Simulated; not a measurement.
## Geometry relaxation of HfH2ClF3

System: HfH2ClF3.
Method: RKS PBE0-D4/def2-SVP.

The input holds or restrains some coordinates. Figures and captions count atoms from 1; the log counts them from 0 in places.

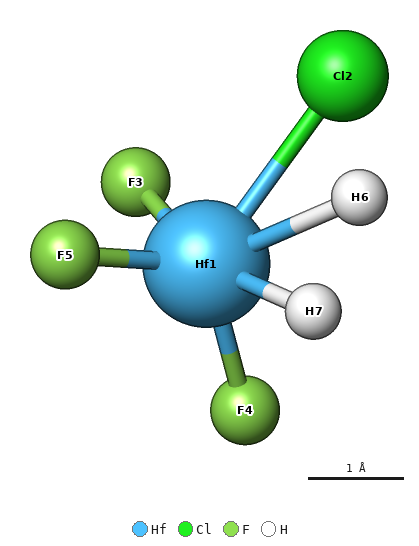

Figure 1. The input geometry (ball-and-stick view, seen at a tilt; atoms are numbered from 1 in the order of the input). Sticks mark near contacts. Bond lengths as drawn: Cl–Hf 2.45 Å, F–Hf 1.84 to 1.85 Å and H–Hf 1.91 to 2.15 Å.

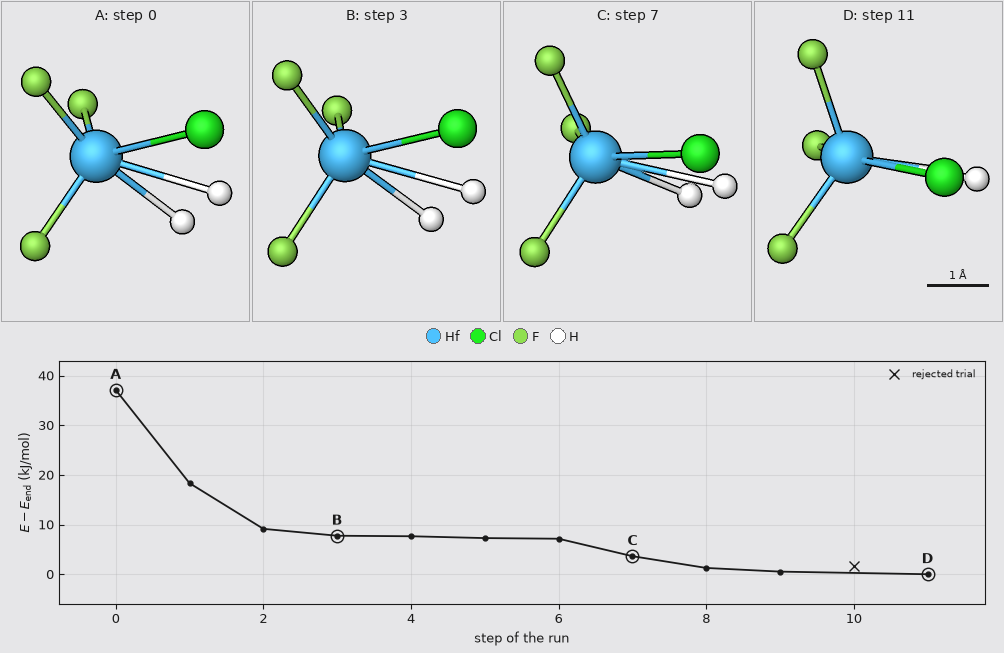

Figure 2. Frames of the restrained relaxation (ball-and-stick view, seen at a tilt) above the curves, on which the letters mark them (the first geometry is step 0 here and step 1 in the log).

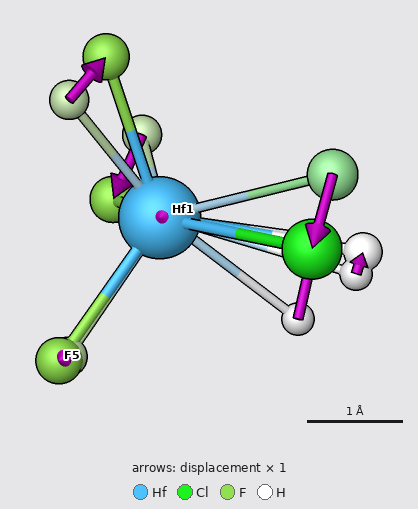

Figure 3. Start (faint) and end (solid) with the displacements as pink arrows, at true length (ball-and-stick view, seen at a tilt). The two geometries are laid on each other by the best rigid fit. H7 moves most after the best rigid fit: 0.87 Å. By element the largest moves are H 0.87 Å, Cl 0.87 Å, F 0.76 Å, Hf 0.10 Å. Among the contacts that change: Hf1–F4 1.843 → 1.912 Å, Hf1–F5 1.842 → 1.902 Å, Hf1–F3 1.847 → 1.903 Å, Hf1–H6 2.150 → 2.185 Å. Among the angles that change: F3–Hf1–H7 164.0° → 122.3°, F5–Hf1–H7 92.2° → 120.6°, Cl2–Hf1–F4 125.8° → 153.8°. The energy falls by 37.1 kJ/mol in 11 geometry steps. Largest force component: 2.2 eV/Å at the start, 0.023 eV/Å at the end. The line search rejected the trial step at point 10 (counted from 0) and went back. (Atoms are counted from 1 in the order of the input.)

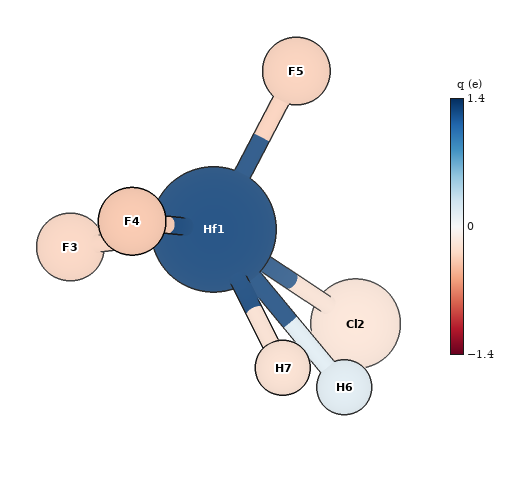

Figure 4. Mulliken charges, as the colour of each atom (ball-and-stick view, seen at a tilt; atoms are numbered from 1 in the order of the input; Mulliken charges depend strongly on the basis). By element: Hf +1.31, Cl −0.23, F −0.36 to −0.34 and H −0.21 to +0.18 e.

These pictures come from the run below.

Input
```yaml
crystal:
  periodic: [false, false, false]
  atoms:
    - {symbol: Hf, position_ang: [-0.271400, 0.074700, -0.372200]}
    - {symbol: Cl, position_ang: [1.698300, -1.013400, 0.604100]}
    - {symbol: F, position_ang: [0.250000, -0.717900, -1.957000]}
    - {symbol: F, position_ang: [-1.979600, -0.616700, -0.407900]}
    - {symbol: F, position_ang: [0.064800, 1.811500, -0.883700]}
    - {symbol: H, position_ang: [0.678400, -0.109600, 1.548000]}
    - {symbol: H, position_ang: [-0.440500, 0.571200, 1.468800]}
basis:
  gaussian: {orbitals: def2-SVP}
hamiltonian: {xc: pbe0, dispersion: d4}
relax: {f_tol: 0.04, max_steps: 150, escape_saddle: false, constraints: [{distance: [0, 6]}, {distance: [1, 5]}, {distance: [0, 1]}, {distance: [5, 6]}]}
```

Run as:
```bash
dft run in.yaml --threads 8 --pin off --events-out ev --progress --plain --max-ram 19148MiB
```

Output
```
Functional definition: PBE0
  name "PBE0"
  cite "Adamo & Barone, J. Chem. Phys. 110, 6158 (1999) doi:10.1063/1.478522"
  cite "Perdew, Burke & Ernzerhof, Phys. Rev. Lett. 77, 3865 (1996) doi:10.1103/PhysRevLett.77.3865"
  parent pbe
  parameter a = 0.25
  parameter kappa = 0.804
  parameter beta = 0.06672455060314922
  exchange = (1 - a)*pbe_x(kappa = kappa, mu = beta*pi^2/3) + a*exact_x
  correlation = pbe_c(beta = beta)
1043 factors; integrals over basis functions are off by at most 2.7e-4 eV
mean field evaluation 1: about -21990.7506 eV, gradient 5.7e1 eV
mean field evaluation 2: about -21973.2366 eV, gradient 1.2e2 eV
mean field evaluation 4: about -21995.9562 eV, gradient 3.2e0 eV
mean field evaluation 8: about -21996.0274 eV, gradient 5.7e-2 eV
mean field evaluation 16: about -21996.0274 eV, gradient 7.9e-5 eV
mean field -21996.02744182 eV, -808.3390990438 hartree, gradient 7.9e-5 eV, S^2 0.000000; 0 other end points of the search recorded, 0 dependent functions left out
the calculation of the forces begins
reference -21996.02749844 eV, -808.3391011247 hartree; 29, 29 occupied and 73, 73 virtual orbitals, 1043 factors
relax step   1: F+E_penalty+E_count = -21996.13829640 eV  Δ(F+E_penalty+E_count) = +0.000e0 eV  max|allowed force component| = 2.173e0 eV/Å  Δτ_max = 0.0000 Å  (26 SCF iters, accepted)
  distance Hf 0 - H 6 held at 1.914259 Å   reaction = -9.5615e-1 eV/Å
  distance Cl 1 - H 5 held at 1.657709 Å   reaction = +4.9335e-1 eV/Å
  distance Hf 0 - Cl 1 held at 2.452925 Å   reaction = -4.9949e-2 eV/Å
  distance H 5 - H 6 held at 1.312135 Å   reaction = +2.1538e0 eV/Å
these checks for a lower state are left out or cut short: starts, cluster_reference, orbital_swaps, neighbouring_geometries, increment
1043 factors; integrals over basis functions are off by at most 3.2e-4 eV
mean field -21996.21629258 eV, -808.3460391814 hartree, gradient 1.2e-5 eV, S^2 0.000000; 0 other end points of the search recorded, 0 dependent functions left out
[... from here on the field's lines of each further geometry are left out, up to the last ...]
relax step   2: F+E_penalty+E_count = -21996.33280901 eV  Δ(F+E_penalty+E_count) = -1.945e-1 eV  max|allowed force component| = 6.837e-1 eV/Å  Δτ_max = 0.1865 Å  (34 SCF iters, accepted)
relax step   3: F+E_penalty+E_count = -21996.42804353 eV  Δ(F+E_penalty+E_count) = -9.523e-2 eV  max|allowed force component| = 3.151e-1 eV/Å  Δτ_max = 0.1859 Å  (31 SCF iters, accepted)
relax step   4: F+E_penalty+E_count = -21996.44243097 eV  Δ(F+E_penalty+E_count) = -1.439e-2 eV  max|allowed force component| = 8.117e-2 eV/Å  Δτ_max = 0.0343 Å  (31 SCF iters, accepted)
relax step   5: F+E_penalty+E_count = -21996.44351424 eV  Δ(F+E_penalty+E_count) = -1.083e-3 eV  max|allowed force component| = 9.472e-2 eV/Å  Δτ_max = 0.0387 Å  (30 SCF iters, accepted)
relax step   6: F+E_penalty+E_count = -21996.44733587 eV  Δ(F+E_penalty+E_count) = -3.822e-3 eV  max|allowed force component| = 4.905e-2 eV/Å  Δτ_max = 0.0668 Å  (30 SCF iters, accepted)
relax step   7: F+E_penalty+E_count = -21996.44867390 eV  Δ(F+E_penalty+E_count) = -1.338e-3 eV  max|allowed force component| = 5.665e-1 eV/Å  Δτ_max = 0.1951 Å  (35 SCF iters, accepted)
relax step   8: F+E_penalty+E_count = -21996.48509182 eV  Δ(F+E_penalty+E_count) = -3.642e-2 eV  max|allowed force component| = 2.228e-1 eV/Å  Δτ_max = 0.1993 Å  (35 SCF iters, accepted)
relax step   9: F+E_penalty+E_count = -21996.50963950 eV  Δ(F+E_penalty+E_count) = -2.455e-2 eV  max|allowed force component| = 1.038e-1 eV/Å  Δτ_max = 0.2011 Å  (30 SCF iters, accepted)
relax step  10: F+E_penalty+E_count = -21996.51729761 eV  Δ(F+E_penalty+E_count) = -7.658e-3 eV  max|allowed force component| = 3.282e-1 eV/Å  Δτ_max = 0.1944 Å  (30 SCF iters, accepted)
relax step  11: F+E_penalty+E_count = -21996.50551088 eV  Δ(F+E_penalty+E_count) = +1.179e-2 eV  max|allowed force component| = 3.475e-1 eV/Å  Δτ_max = 0.1254 Å  (30 SCF iters, rejected (line search))
the calculation of the forces begins
reference -21996.41206172 eV, -808.3532335644 hartree; 29, 29 occupied and 73, 73 virtual orbitals, 1043 factors
relax step  12: F+E_penalty+E_count = -21996.52276875 eV  Δ(F+E_penalty+E_count) = -5.471e-3 eV  max|allowed force component| = 2.342e-2 eV/Å  Δτ_max = 0.0428 Å  (31 SCF iters, accepted)
  distance Hf 0 - H 6 held at 1.914259 Å   reaction = -1.0057e0 eV/Å
  distance Cl 1 - H 5 held at 1.657709 Å   reaction = +9.5661e-1 eV/Å
  distance Hf 0 - Cl 1 held at 2.452925 Å   reaction = -1.2892e0 eV/Å
  distance H 5 - H 6 held at 1.312135 Å   reaction = +2.1501e0 eV/Å
1043 factors; integrals over basis functions are off by at most 3.6e-4 eV
mean field -21996.41200414 eV, -808.3532314486 hartree, gradient 1.4e-5 eV, S^2 0.000000; 1 other end points of the search recorded, 0 dependent functions left out
the calculation of the forces begins
reference -21996.41206172 eV, -808.3532335644 hartree; 29, 29 occupied and 73, 73 virtual orbitals, 1043 factors
Total energy: -21996.52282633 eV, -808.3573040889 hartree
Atom 0 at    -0.189885     0.106122    -0.426012 Å, force    -0.904511     0.378509    -1.495443 eV/Å
Atom 1 at     2.014815    -0.218684     0.598997 Å, force     0.380703    -0.259522     1.087603 eV/Å
Atom 2 at     0.094726    -1.257546    -1.722656 Å, force    -0.000965    -0.004226    -0.002993 eV/Å
Atom 3 at    -2.101757     0.138307    -0.407750 Å, force    -0.023424     0.002547     0.004282 eV/Å
Atom 4 at     0.176685     1.893406    -0.964973 Å, force    -0.000387     0.005404    -0.004130 eV/Å
Atom 5 at     0.653564    -0.372690     1.532419 Å, force    -1.345999     0.224252    -0.770638 eV/Å
Atom 6 at    -0.648148    -0.289115     1.390075 Å, force     1.894582    -0.346963     1.181319 eV/Å
Dipole moment:     0.261868    -0.112094     0.470431 e Å
```

Trajectory as extended XYZ (Å, eV, eV/Å), 12 frames, from step=1 to step=12
```
7
Properties=species:S:1:pos:R:3:forces:R:3 step=1 energy=-21996.13830
Hf   -0.2714    0.0747   -0.3722    0.6104  -0.2848  -0.2646
Cl    1.6983   -1.0134    0.6041    0.2125   0.0103   0.9596
F     0.2500   -0.7179   -1.9570    0.7732  -1.1050  -1.9306
F    -1.9796   -0.6167   -0.4079   -2.1731  -0.5637   0.2075
F     0.0648    1.8115   -0.8837    0.0558   2.0852  -0.4068
H     0.6784   -0.1096    1.5480   -1.3936   0.7425  -0.2405
H    -0.4405    0.5712    1.4688    1.9149  -0.8845   1.6755
7
Properties=species:S:1:pos:R:3:forces:R:3 step=2 energy=-21996.33281
Hf   -0.2261    0.0741   -0.4664   -0.8608   0.3416  -1.0150
Cl    1.6567   -1.0066    0.6754    0.6836  -0.2844   0.8317
F     0.2962   -0.7796   -2.0897    0.1632  -0.2064  -0.1472
F    -2.0261   -0.5575   -0.3280    0.3091   0.1581  -0.0287
F    -0.0302    1.9149   -0.9138   -0.0725  -0.1612   0.0842
H     0.7136   -0.1409    1.7285   -1.6678   0.6779  -1.7260
H    -0.3841    0.4954    1.3942    1.4452  -0.5257   2.0009
7
Properties=species:S:1:pos:R:3:forces:R:3 step=3 energy=-21996.42804
Hf   -0.2217    0.0808   -0.4129   -0.8672   0.1455  -2.2389
Cl    1.6969   -1.0488    0.6165    0.1947   0.0476   0.9309
F     0.3669   -0.8163   -2.0059   -0.0600   0.0263   0.0337
F    -2.0255   -0.5460   -0.3041    0.3151   0.1491   0.0202
F    -0.0442    1.9229   -0.8724   -0.0607  -0.2237   0.1046
H     0.6605   -0.1539    1.5508   -1.3859   0.8384  -0.4364
H    -0.4328    0.5612    1.4281    1.8641  -0.9832   1.5860
7
Properties=species:S:1:pos:R:3:forces:R:3 step=4 energy=-21996.44243
Hf   -0.2171    0.0778   -0.4292   -0.6581   0.1130  -1.8840
Cl    1.6922   -1.0396    0.6303    0.2947  -0.0193   0.8935
F     0.3520   -0.8174   -2.0275   -0.0121  -0.0194  -0.0111
F    -2.0151   -0.5343   -0.3019    0.0812   0.0533   0.0023
F    -0.0494    1.9187   -0.8704   -0.0295  -0.0461   0.0336
H     0.6686   -0.1504    1.5840   -1.4885   0.8162  -0.7223
H    -0.4312    0.5450    1.4148    1.8123  -0.8977   1.6880
7
Properties=species:S:1:pos:R:3:forces:R:3 step=5 energy=-21996.44351
Hf   -0.2097    0.0810   -0.4312   -0.7020   0.1385  -1.8572
Cl    1.7163   -1.0097    0.6260    0.2787  -0.0552   0.8956
F     0.3366   -0.8432   -2.0199    0.0044  -0.0222  -0.0347
F    -2.0141   -0.5144   -0.3091    0.0947   0.0486   0.0134
F    -0.0470    1.9232   -0.8655   -0.0089  -0.0369   0.0099
H     0.6552   -0.1719    1.5852   -1.4392   0.8997  -0.7230
H    -0.4372    0.5347    1.4146    1.7723  -0.9726   1.6959
7
Properties=species:S:1:pos:R:3:forces:R:3 step=6 energy=-21996.44734
Hf   -0.1933    0.0903   -0.4383   -0.6627   0.1064  -1.8190
Cl    1.7535   -0.9579    0.6239    0.3044  -0.0761   0.8770
F     0.3080   -0.8878   -2.0127   -0.0098   0.0127   0.0286
F    -2.0076   -0.4658   -0.3087    0.0336   0.0138  -0.0085
F    -0.0362    1.9315   -0.8680    0.0300   0.0265  -0.0174
H     0.6468   -0.1877    1.5882   -1.4863   0.8701  -0.7466
H    -0.4712    0.4772    1.4158    1.7909  -0.9534   1.6859
7
Properties=species:S:1:pos:R:3:forces:R:3 step=7 energy=-21996.44867
Hf   -0.1629    0.1166   -0.4390   -0.5642  -0.3535  -2.1894
Cl    1.8565   -0.7937    0.6147    0.3122  -0.0907   0.8597
F     0.2214   -1.0149   -1.9730   -0.0878   0.4216   0.5665
F    -2.0062   -0.3356   -0.3336   -0.0802   0.0174  -0.0181
F     0.0160    1.9500   -0.8721    0.0763   0.1636  -0.0563
H     0.6332   -0.2254    1.5783   -1.5425   0.6979  -0.6883
H    -0.5581    0.3028    1.4248    1.8862  -0.8561   1.5259
7
Properties=species:S:1:pos:R:3:forces:R:3 step=8 energy=-21996.48509
Hf   -0.1854    0.1039   -0.4330   -0.6817   0.1490  -1.8100
Cl    1.9306   -0.6119    0.5804    0.3360  -0.1312   0.9796
F     0.1878   -1.0938   -1.8897   -0.0645   0.1427   0.2228
F    -2.0689   -0.1961   -0.3776   -0.0268   0.0143  -0.0220
F     0.0946    1.9250   -0.8787    0.0140   0.0612  -0.0334
H     0.6469   -0.2482    1.5642   -1.4968   0.4510  -0.7080
H    -0.6056    0.1209    1.4345    1.9197  -0.6871   1.3711
7
Properties=species:S:1:pos:R:3:forces:R:3 step=9 energy=-21996.50964
Hf   -0.1852    0.1074   -0.4303   -0.9317   0.2767  -1.5808
Cl    1.9876   -0.4261    0.5753    0.3645  -0.1742   1.0486
F     0.1373   -1.1854   -1.8009   -0.0185   0.0638   0.0830
F    -2.0943   -0.0373   -0.4111    0.0740   0.0303  -0.0063
F     0.1377    1.9177   -0.9029    0.0124   0.0246  -0.0306
H     0.6519   -0.2989    1.5489   -1.4158   0.2879  -0.7438
H    -0.6351   -0.0775    1.4211    1.9151  -0.5090   1.2299
7
Properties=species:S:1:pos:R:3:forces:R:3 step=10 energy=-21996.51730
Hf   -0.1908    0.1038   -0.4194   -1.1983   0.4130  -1.7355
Cl    2.0195   -0.2349    0.5889    0.3241  -0.2841   1.0817
F     0.0966   -1.2584   -1.7265   -0.0062   0.1171   0.1302
F    -2.1155    0.1130   -0.4300    0.3282   0.0081   0.0499
F     0.1795    1.8994   -0.9405   -0.0366  -0.1248   0.0243
H     0.6560   -0.3736    1.5214   -1.3030   0.2974  -0.6621
H    -0.6452   -0.2496    1.4062    1.8918  -0.4266   1.1114
7
Properties=species:S:1:pos:R:3:forces:R:3 step=11 energy=-21996.50551 accepted=F
Hf   -0.1904    0.1231   -0.4290   -1.0300   0.1078  -1.6222
Cl    2.0063   -0.2303    0.6037    0.4344  -0.1287   1.1151
F     0.0914   -1.2638   -1.7146   -0.0545   0.2468   0.1707
F    -2.1096    0.1597   -0.3983    0.2020   0.0206  -0.0078
F     0.1825    1.9079   -0.9909   -0.0142  -0.1017   0.0726
H     0.6582   -0.3286    1.5632   -1.3556  -0.1163  -1.0199
H    -0.6385   -0.3682    1.3660    1.8179  -0.0286   1.2915
7
Properties=species:S:1:pos:R:3:forces:R:3 step=12 energy=-21996.52277
Hf   -0.1899    0.1061   -0.4260   -0.9045   0.3785  -1.4954
Cl    2.0148   -0.2187    0.5990    0.3807  -0.2595   1.0876
F     0.0947   -1.2575   -1.7227   -0.0010  -0.0042  -0.0030
F    -2.1018    0.1383   -0.4078   -0.0234   0.0025   0.0043
F     0.1767    1.8934   -0.9650   -0.0004   0.0054  -0.0041
H     0.6536   -0.3727    1.5324   -1.3460   0.2243  -0.7706
H    -0.6481   -0.2891    1.3901    1.8946  -0.3470   1.1813
```

Key numbers

```csv
quantity,value
outcome,converged under the restraints of the input
total energy,−21996.5228 eV
mean-field energy,−21996.4121 eV
dispersion energy,−0.1108 eV
SCF solution under orbital rotations,stable
"largest force (length of the vector) at the end, held atoms and coordinates included",2.259 eV/Å
dipole moment,2.64 D
hardware,"8 threads of AMD EPYC, 31 GiB of memory available, shared host"
wall time,6 s (CPU time 34 s)
peak memory,0.26 GiB
```
